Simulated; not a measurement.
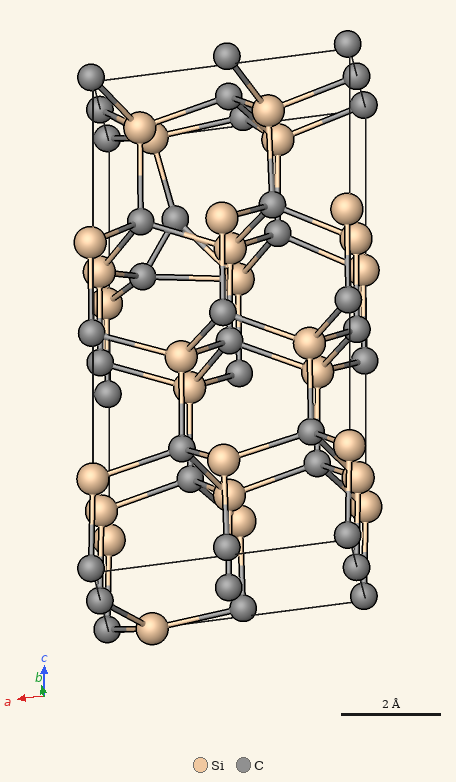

**Figure 1.** The starting structure (ball-and-stick view of the cell of the calculation, seen at an oblique angle). Near neighbours in the crystal (not all of them lie inside the picture): Si has 4 C at 1.71 to 1.92 Å; Si has 5 C at 1.84 to 1.95 Å; C has 4 Si at 1.80 to 1.95 Å; C has 1 C at 1.42 Å and 3 Si at 1.80 to 1.93 Å; C has 1 C at 1.42 Å and 2 Si at 1.71 to 1.84 Å.

**Nudged elastic band of Si16C17 (charge −2) (part 1 of 3)**

- system: Si16C17 (defect cell, 33 atoms in the cell, total charge −2)
- method: DFT PBE, scalar-relativistic, plane waves, PAW, no spin polarisation

The structure derives from a Materials Project entry.

## Input
```yaml
crystal:
  lattice:
    - [-3.0941201803, -5.3591733569, 0.0]
    - [6.1882403605, -1.0e-10, 0.0]
    - [0.0, 0.0, 10.1293392031]
  atoms:
    - { symbol: Si, position: [0.3321804142, 0.1673277349, 0.9402247503] }
    - { symbol: Si, position: [0.3373266351, 0.679362202, 0.9357417641] }
    - { symbol: Si, position: [0.8219458307, 0.1676716627, 0.9775821058] }
    - { symbol: Si, position: [0.8375496313, 0.6799501073, 0.9348815844] }
    - { symbol: Si, position: [0.1672910057, 0.8302050712, 0.4320738789] }
    - { symbol: Si, position: [0.1669495907, 0.3322732964, 0.4355369469] }
    - { symbol: Si, position: [0.6667701644, 0.8330089147, 0.4381634715] }
    - { symbol: Si, position: [0.6657230068, 0.3308818538, 0.4378881456] }
    - { symbol: Si, position: [0.4980760241, -0.008229823, 0.6893131926] }
    - { symbol: Si, position: [0.4971591665, 0.4974538743, 0.689163919] }
    - { symbol: Si, position: [1.0110359628, -0.0044579341, 0.6739272592] }
    - { symbol: Si, position: [1.0062031102, 0.5092562846, 0.674214655] }
    - { symbol: Si, position: [0.4909078309, -0.0025616481, 0.1951159329] }
    - { symbol: Si, position: [0.4998965023, 0.5025015742, 0.1857713333] }
    - { symbol: Si, position: [1.0002111819, 0.0003244186, 0.1910841491] }
    - { symbol: Si, position: [0.9983038463, 0.5019679667, 0.1878555987] }
    - { symbol: C, position: [0.3330788183, 0.1635952437, 0.7502470989] }
    - { symbol: C, position: [0.3225790402, 0.6570398942, 0.7461644599] }
    - { symbol: C, position: [0.8586203214, 0.1770551323, 0.6960421763] }
    - { symbol: C, position: [0.8350056781, 0.6673700757, 0.7453641362] }
    - { symbol: C, position: [0.1610003232, 0.8304270674, 0.2515271056] }
    - { symbol: C, position: [0.1682902296, 0.3361358695, 0.2487177662] }
    - { symbol: C, position: [0.6638279242, 0.8325248642, 0.2510333119] }
    - { symbol: C, position: [0.6628510624, 0.3346339674, 0.2507435747] }
    - { symbol: C, position: [0.0053870401, -0.0057009876, 0.4893795864] }
    - { symbol: C, position: [0.0029608491, 0.5037001024, 0.4899929361] }
    - { symbol: C, position: [0.4938904524, -0.0046982733, 0.4966757366] }
    - { symbol: C, position: [0.4995776961, 0.4984015138, 0.5012445126] }
    - { symbol: C, position: [0.0073372907, 0.004791096, 0.0089479634] }
    - { symbol: C, position: [0.0036993852, 0.5142210741, 0.0039697302] }
    - { symbol: C, position: [0.4784303462, -0.0036697544, 0.0171673343] }
    - { symbol: C, position: [0.5022734039, 0.5070971469, -0.0023517985] }
    - { symbol: C, position: [0.7378157038, 1.0727172267, 0.8178412172] }
total_charge: -2
basis:
  ecutwfc: 420
  xc_grid: 2
kpoints:
  mp_grid: { grid: [2, 2, 2], shift: [0.0, 0.0, 0.0] }
hamiltonian:
  xc: pbe
scf:
  occupations: { method: gaussian, width: 0.02 }
output:
  forces: true
neb:
  images: 5
  f_tol: 0.05
  max_iterations: 70
  order_check: false
  final_atoms:
    - { symbol: Si, position: [0.3351473207, 0.1673277349, 0.9402247503] }
    - { symbol: Si, position: [0.342400476, 0.6799501073, 0.9348815844] }
    - { symbol: Si, position: [0.8457258321, 0.1676716627, 0.9775821058] }
    - { symbol: Si, position: [0.8420355669, 0.679362202, 0.9357417641] }
    - { symbol: Si, position: [0.1629140656, 0.8302050712, 0.4320738789] }
    - { symbol: Si, position: [0.165158847, 0.3308818538, 0.4378881456] }
    - { symbol: Si, position: [0.6662387503, 0.8330089147, 0.4381634715] }
    - { symbol: Si, position: [0.6653237057, 0.3322732964, 0.4355369469] }
    - { symbol: Si, position: [0.4845061031, -0.0044579341, 0.6739272592] }
    - { symbol: Si, position: [0.5002947078, 0.4974538743, 0.689163919] }
    - { symbol: Si, position: [0.9936941529, -0.008229823, 0.6893131926] }
    - { symbol: Si, position: [1.0030531744, 0.5092562846, 0.674214655] }
    - { symbol: Si, position: [0.5001132368, 0.0003244186, 0.1910841491] }
    - { symbol: Si, position: [0.5026050719, 0.5025015742, 0.1857713333] }
    - { symbol: Si, position: [1.006530521, -0.0025616481, 0.1951159329] }
    - { symbol: Si, position: [1.0036641204, 0.5019679667, 0.1878555987] }
    - { symbol: C, position: [0.3305164254, 0.1635952437, 0.7502470989] }
    - { symbol: C, position: [0.3323643976, 0.6673700757, 0.7453641362] }
    - { symbol: C, position: [0.8184348109, 0.1770551323, 0.6960421763] }
    - { symbol: C, position: [0.834460854, 0.6570398942, 0.7461644599] }
    - { symbol: C, position: [0.1694267442, 0.8304270674, 0.2515271056] }
    - { symbol: C, position: [0.171782905, 0.3346339674, 0.2507435747] }
    - { symbol: C, position: [0.66869694, 0.8325248642, 0.2510333119] }
    - { symbol: C, position: [0.6678456399, 0.3361358695, 0.2487177662] }
    - { symbol: C, position: [0.0014112743, -0.0046982733, 0.4966757366] }
    - { symbol: C, position: [0.0007392534, 0.5037001024, 0.4899929361] }
    - { symbol: C, position: [0.4889119723, -0.0057009876, 0.4893795864] }
    - { symbol: C, position: [0.4988238177, 0.4984015138, 0.5012445126] }
    - { symbol: C, position: [0.0178998994, -0.0036697544, 0.0171673343] }
    - { symbol: C, position: [0.0105216889, 0.5142210741, 0.0039697302] }
    - { symbol: C, position: [0.4974538053, 0.004791096, 0.0089479634] }
    - { symbol: C, position: [0.504823743, 0.5070971469, -0.0023517985] }
    - { symbol: C, position: [0.834901523, 1.0727172267, 0.8178412172] }
```

Run on 4 threads of AMD EPYC (Zen 3), 192 GiB of memory available, shared host.

Launched with:
```bash
dft run input.yaml --threads 4 --pin off --max-ram 10240MiB --backend cpu --events-out ev --progress --plain --runs-dir out
```

## What the program printed
```
Warning: neb: disabling space-group detection — the band's intermediate images generally break the endpoint symmetry, so no spatial operation reduces the k-mesh or symmetrises the density, except that a semilocal band can use its path's symmetry ahead of convergence; time reversal is kept, so that k and −k are solved as one point where they differ and the mesh holds both, and exact exchange and, on two spinor components, a DFT+U term hold to it where the run has them: on two components no moment then forms, and a state that bears one, which a typed moment (crystal.atoms[].spin; refused beside efield: under a hybrid functional) reaches, can lie lower, under hf by electronvolts; crystal.symmetry.detect: false (a key that needs symmetry detection or time reversal refuses this as the deck is read) with time_reversal: false beside it drops time reversal too
Engine: dft, x86_64-unknown-linux-gnu
Pseudopotentials: kind: paw
Pseudopotential: Si, paw, valence charge 4, recommended cutoff 420 eV (normal), Si.paw
Pseudopotential: C, paw, valence charge 4, recommended cutoff 420 eV (normal), C.paw
Functional definition: PBE
  parameter kappa = 0.804
  parameter beta = 0.06672455060314922
  exchange = pbe_x(kappa = kappa, mu = beta*pi^2/3)
  correlation = pbe_c(beta = beta)
parallel-image band execution: 4 concurrent image workers
NEB image 0
Crystal: 33 atoms, lattice volume = 335.928 Å³
Basis set: ecut = 420 eV, 6603 PW (Γ), exchange–correlation on 90×90×144 points (8 copies of the dense FFT grid, shifted against one another)
Bands: 100, of which v1, the nominal top of the filled ones, is band 67 counted from 1 (66 counted from 0)
Symmetry: 1 space group operations
k-points: 8
Non-local potential: Si, projectors of the file, l = 0: 2, l = 1: 2, l = 2: 2
Non-local potential: C, projectors of the file, l = 0: 2, l = 1: 2, l = 2: 1
PAW form: soft (Blöchl's): semilocal exchange-correlation on the pseudo side does not see the compensation charge
PAW one-centre angular grid: Si, 110 points (default); XC on 64 Gauss nodes
PAW one-centre angular grid: C, 110 points (default); XC on 64 Gauss nodes
Initial density: superposition of atomic densities (neutral atoms scaled as one to the charged cell's electrons: chi_scale 0, normalization atom), corrected by the library's trained network
Initial wavefunctions: pseudopotential atomic-orbital guess
Functional: x = pbe(κ = 0.804, μ = 0.2195149727645171), c = pbe(β = 0.06672455060314922)
SCF iter   1: F=—  HF=-14415.527980 eV  |F-HF|=—  |Δ(HF+E_count)|=         —  Δρ=1.70e-2  dr2=2.66e0  ethr=1.77e-3  ⟨swp⟩=6.1  Hψ=3726  notcnv=0  defer=114
preconditioner: auto → Resta (q_TF=auto, 2.341 Å⁻¹)  ε∞=4.9  [insulator: Δε(μ)=0.125 eV  Ē_g=11.874 eV  σ=0.020 eV  W_gap=1.00  n_scr=66 (ndim 8)  ℏωp=23.5 eV  f_vac=0.000  D(μ)=0.00/eV (n_scr^D=0)  ε∞_Penn≈4.9]
SCF iter   2: F=—  HF=-14415.138108 eV  |F-HF|=—  |Δ(HF+E_count)|=   3.90e-1  Δρ=8.95e-3  dr2=4.35e-1  ethr=1.77e-3  ⟨swp⟩=2.5  Hψ=1088  notcnv=0  defer=212
SCF iter   3: F=—  HF=-14415.060089 eV  |F-HF|=—  |Δ(HF+E_count)|=   7.80e-2  Δρ=3.80e-3  dr2=6.17e-2  ethr=3.25e-4  ⟨swp⟩=2.2  Hψ=1307  notcnv=0  defer=216
SCF iter   4: F=—  HF=-14415.051216 eV  |F-HF|=—  |Δ(HF+E_count)|=   8.87e-3  Δρ=2.36e-3  dr2=6.28e-2  ethr=4.61e-5  ⟨swp⟩=2.0  Hψ=1193  notcnv=0  defer=216
SCF iter   5: F=—  HF=-14415.051058 eV  |F-HF|=—  |Δ(HF+E_count)|=   1.58e-4  Δρ=1.32e-3  dr2=1.76e-2  ethr=4.61e-5  ⟨swp⟩=2.1  Hψ=753  notcnv=0  defer=216
SCF iter   6: F=—  HF=-14415.049717 eV  |F-HF|=—  |Δ(HF+E_count)|=   1.34e-3  Δρ=9.67e-4  dr2=9.29e-3  ethr=1.31e-5  ⟨swp⟩=1.1  Hψ=585  notcnv=0  defer=216
SCF iter   7: F=—  HF=-14415.048696 eV  |F-HF|=—  |Δ(HF+E_count)|=   1.02e-3  Δρ=5.82e-4  dr2=3.66e-3  ethr=6.93e-6  ⟨swp⟩=1.5  Hψ=591  notcnv=0  defer=216
SCF iter   8: F=—  HF=-14415.048265 eV  |F-HF|=—  |Δ(HF+E_count)|=   4.31e-4  Δρ=1.28e-4  dr2=1.83e-4  ethr=2.73e-6  ⟨swp⟩=2.0  Hψ=601  notcnv=0  defer=216
SCF iter   9: F=—  HF=-14415.048249 eV  |F-HF|=—  |Δ(HF+E_count)|=   1.54e-5  Δρ=2.71e-5  dr2=5.16e-6  ethr=1.36e-7  ⟨swp⟩=2.0  Hψ=877  notcnv=0  defer=216
SCF iter  10: F=—  HF=-14415.048286 eV  |F-HF|=—  |Δ(HF+E_count)|=   3.69e-5  Δρ=2.22e-5  dr2=4.11e-6  ethr=3.85e-9  ⟨swp⟩=2.0  Hψ=1283  notcnv=0  defer=216
SCF iter  11: F=-14415.048286 eV  HF=-14415.048286 eV  |F-HF|=5.35e-8  |Δ(HF+E_count)|=   3.89e-7  Δρ=3.83e-6  dr2=7.15e-8  ethr=7.46e-11  ⟨swp⟩=4.0  Hψ=2656  notcnv=0
SCF 1 converged in 11 iterations: F = -14415.048286 eV  dr2 = 7.15e-8
  greatest PAW one-centre occupation: 0.693 electrons in one spin orbital (limit 2), on the C atom at site 32 (counted from 0), in its partial waves of l = 0
NSCF: frozen V_eff on 8 k-points
NEB image 6
SCF iter   1: F=—  HF=-14415.527887 eV  |F-HF|=—  |Δ(HF+E_count)|=         —  Δρ=1.70e-2  dr2=2.66e0  ethr=1.77e-3  ⟨swp⟩=6.1  Hψ=3750  notcnv=0  defer=97
SCF iter   2: F=—  HF=-14415.137937 eV  |F-HF|=—  |Δ(HF+E_count)|=   3.90e-1  Δρ=8.95e-3  dr2=4.35e-1  ethr=1.77e-3  ⟨swp⟩=2.5  Hψ=1089  notcnv=0  defer=210
SCF iter   3: F=—  HF=-14415.060050 eV  |F-HF|=—  |Δ(HF+E_count)|=   7.79e-2  Δρ=3.80e-3  dr2=6.17e-2  ethr=3.24e-4  ⟨swp⟩=2.2  Hψ=1307  notcnv=0  defer=216
SCF iter   4: F=—  HF=-14415.051188 eV  |F-HF|=—  |Δ(HF+E_count)|=   8.86e-3  Δρ=2.36e-3  dr2=6.29e-2  ethr=4.60e-5  ⟨swp⟩=2.1  Hψ=1221  notcnv=0  defer=216
SCF iter   5: F=—  HF=-14415.051034 eV  |F-HF|=—  |Δ(HF+E_count)|=   1.54e-4  Δρ=1.32e-3  dr2=1.77e-2  ethr=4.60e-5  ⟨swp⟩=2.1  Hψ=747  notcnv=0  defer=216
SCF iter   6: F=—  HF=-14415.049671 eV  |F-HF|=—  |Δ(HF+E_count)|=   1.36e-3  Δρ=9.69e-4  dr2=9.33e-3  ethr=1.32e-5  ⟨swp⟩=1.1  Hψ=585  notcnv=0  defer=216
SCF iter   7: F=—  HF=-14415.048651 eV  |F-HF|=—  |Δ(HF+E_count)|=   1.02e-3  Δρ=5.85e-4  dr2=3.70e-3  ethr=6.96e-6  ⟨swp⟩=1.5  Hψ=591  notcnv=0  defer=216
SCF iter   8: F=—  HF=-14415.048213 eV  |F-HF|=—  |Δ(HF+E_count)|=   4.38e-4  Δρ=1.31e-4  dr2=1.90e-4  ethr=2.76e-6  ⟨swp⟩=2.0  Hψ=601  notcnv=0  defer=216
SCF iter   9: F=—  HF=-14415.048210 eV  |F-HF|=—  |Δ(HF+E_count)|=   2.43e-6  Δρ=2.67e-5  dr2=4.98e-6  ethr=1.42e-7  ⟨swp⟩=2.0  Hψ=877  notcnv=0  defer=216
SCF iter  10: F=—  HF=-14415.048286 eV  |F-HF|=—  |Δ(HF+E_count)|=   7.64e-5  Δρ=2.17e-5  dr2=3.90e-6  ethr=3.72e-9  ⟨swp⟩=2.0  Hψ=1283  notcnv=0  defer=216
SCF iter  11: F=-14415.048286 eV  HF=-14415.048286 eV  |F-HF|=4.36e-8  |Δ(HF+E_count)|=   3.73e-7  Δρ=3.57e-6  dr2=5.97e-8  ethr=7.46e-11  ⟨swp⟩=4.0  Hψ=2628  notcnv=0
SCF 2 converged in 11 iterations: F = -14415.048286 eV  dr2 = 5.97e-8
[... from here on the iterations of each SCF are left out, up to the last one ...]
NSCF: frozen V_eff on 8 k-points
NEB end point (image 0): max|allowed force component| = 5.778e-3 eV/Å (the criterion of neb.relax_end_points is 1.000e-2)
NEB end point (image 6): max|allowed force component| = 6.263e-3 eV/Å (the criterion of neb.relax_end_points is 1.000e-2)
NEB image 1
preconditioner: auto → Resta (q_TF=auto, 2.341 Å⁻¹)  ε∞=4.9  [insulator: Δε(μ)=0.038 eV  Ē_g=11.880 eV  σ=0.020 eV  W_gap=0.82  n_scr=66 (ndim 8)  ℏωp=23.5 eV  f_vac=0.000  D(μ)=6.98/eV (n_scr^D=36)  ε∞_Penn≈4.9]
preconditioner: auto → Kerker (q_TF=auto, 2.341 Å⁻¹)  [metal: Δε(μ)=0.018 eV  Ē_g=11.910 eV  σ=0.020 eV  W_gap=0.48  n_scr=66 (ndim 8)  ℏωp=23.5 eV  f_vac=0.000  D(μ)=12.86/eV (n_scr^D=98)]
SCF 3 converged in 10 iterations: F = -14414.969750 eV  dr2 = 2.67e-8
NEB image 2
preconditioner: auto → Resta (q_TF=auto, 2.341 Å⁻¹)  ε∞=4.9  [insulator: Δε(μ)=0.022 eV  Ē_g=11.884 eV  σ=0.020 eV  W_gap=0.57  n_scr=66 (ndim 8)  ℏωp=23.5 eV  f_vac=0.000  D(μ)=10.60/eV (n_scr^D=84)  ε∞_Penn≈4.9]
SCF 4 converged in 10 iterations: F = -14414.883433 eV  dr2 = 8.62e-8
NEB image 3
preconditioner: auto → Resta (q_TF=auto, 2.341 Å⁻¹)  ε∞=4.9  [insulator: Δε(μ)=0.063 eV  Ē_g=11.885 eV  σ=0.020 eV  W_gap=0.97  n_scr=66 (ndim 8)  ℏωp=23.5 eV  f_vac=0.000  D(μ)=1.70/eV (n_scr^D=2)  ε∞_Penn≈4.9]
SCF 5 converged in 10 iterations: F = -14414.844265 eV  dr2 = 2.93e-8
NEB image 4
SCF 6 converged in 10 iterations: F = -14414.883433 eV  dr2 = 7.33e-8
NEB image 5
preconditioner: auto → Kerker (q_TF=auto, 2.341 Å⁻¹)  [metal: Δε(μ)=0.018 eV  Ē_g=11.910 eV  σ=0.020 eV  W_gap=0.48  n_scr=66 (ndim 8)  ℏωp=23.5 eV  f_vac=0.000  D(μ)=12.89/eV (n_scr^D=98)]
SCF 7 converged in 10 iterations: F = -14414.969750 eV  dr2 = 2.67e-8
NEB iter   1: max|band force component| = 2.109e0 eV/Å  barrier→ = 0.2040 eV  barrier← = 0.2040 eV  Δτ_max = 0.0228 Å  (72 SCF iters)
NEB image 1
Initial density: handed on by an earlier stage of this run
Initial wavefunctions: those handed on with the density
preconditioner: auto → Resta (q_TF=auto, 2.341 Å⁻¹)  ε∞=4.9  [insulator: Δε(μ)=0.063 eV  Ē_g=11.915 eV  σ=0.020 eV  W_gap=0.97  n_scr=66 (ndim 8)  ℏωp=23.5 eV  f_vac=0.000  D(μ)=1.20/eV (n_scr^D=2)  ε∞_Penn≈4.9]
SCF 8 converged in 6 iterations: F = -14414.999739 eV  dr2 = 4.93e-8
NEB image 2
preconditioner: auto → Resta (q_TF=auto, 2.341 Å⁻¹)  ε∞=4.9  [insulator: Δε(μ)=0.051 eV  Ē_g=11.920 eV  σ=0.020 eV  W_gap=0.93  n_scr=66 (ndim 8)  ℏωp=23.5 eV  f_vac=0.000  D(μ)=2.86/eV (n_scr^D=10)  ε∞_Penn≈4.9]
SCF 9 converged in 6 iterations: F = -14414.951902 eV  dr2 = 3.36e-8
NEB image 3
preconditioner: auto → Resta (q_TF=auto, 2.341 Å⁻¹)  ε∞=4.9  [insulator: Δε(μ)=0.061 eV  Ē_g=11.922 eV  σ=0.020 eV  W_gap=0.97  n_scr=66 (ndim 8)  ℏωp=23.5 eV  f_vac=0.000  D(μ)=1.90/eV (n_scr^D=2)  ε∞_Penn≈4.9]
SCF 10 converged in 7 iterations: F = -14414.929758 eV  dr2 = 6.48e-9
NEB image 4
preconditioner: auto → Resta (q_TF=auto, 2.341 Å⁻¹)  ε∞=4.9  [insulator: Δε(μ)=0.050 eV  Ē_g=11.920 eV  σ=0.020 eV  W_gap=0.93  n_scr=66 (ndim 8)  ℏωp=23.5 eV  f_vac=0.000  D(μ)=2.87/eV (n_scr^D=10)  ε∞_Penn≈4.9]
SCF 11 converged in 6 iterations: F = -14414.951902 eV  dr2 = 3.40e-8
NEB image 5
SCF 12 converged in 6 iterations: F = -14414.999739 eV  dr2 = 4.92e-8
NEB iter   2: max|band force component| = 9.041e-1 eV/Å  barrier→ = 0.1185 eV  barrier← = 0.1185 eV  Δτ_max = 0.0467 Å  (31 SCF iters)
[... from here on the SCF iterations and repeated set-up lines of each step are left out, up to the last step ...]
NEB image 1
SCF 13 converged in 7 iterations: F = -14415.019442 eV  dr2 = 1.11e-8
NEB image 2
SCF 14 converged in 7 iterations: F = -14414.993752 eV  dr2 = 9.80e-9
NEB image 3
SCF 15 converged in 7 iterations: F = -14414.981129 eV  dr2 = 1.02e-8
NEB image 4
SCF 16 converged in 7 iterations: F = -14414.993753 eV  dr2 = 1.01e-8
NEB image 5
SCF 17 converged in 7 iterations: F = -14415.019442 eV  dr2 = 1.09e-8
NEB iter   3: max|band force component| = 2.907e-1 eV/Å  barrier→ = 0.0672 eV  barrier← = 0.0672 eV  CI = image 3  Δτ_max = 0.0273 Å  (35 SCF iters)
NEB image 1
SCF 18 converged in 6 iterations: F = -14415.021365 eV  dr2 = 4.05e-8
NEB image 2
SCF 19 converged in 6 iterations: F = -14415.000373 eV  dr2 = 5.67e-8
```

Run time: the PBE path search behind this (33 atoms in its input) took 3.1 min on 4 threads of AMD EPYC 7R43 (Zen 3). The machine was shared, and the program was a development build.
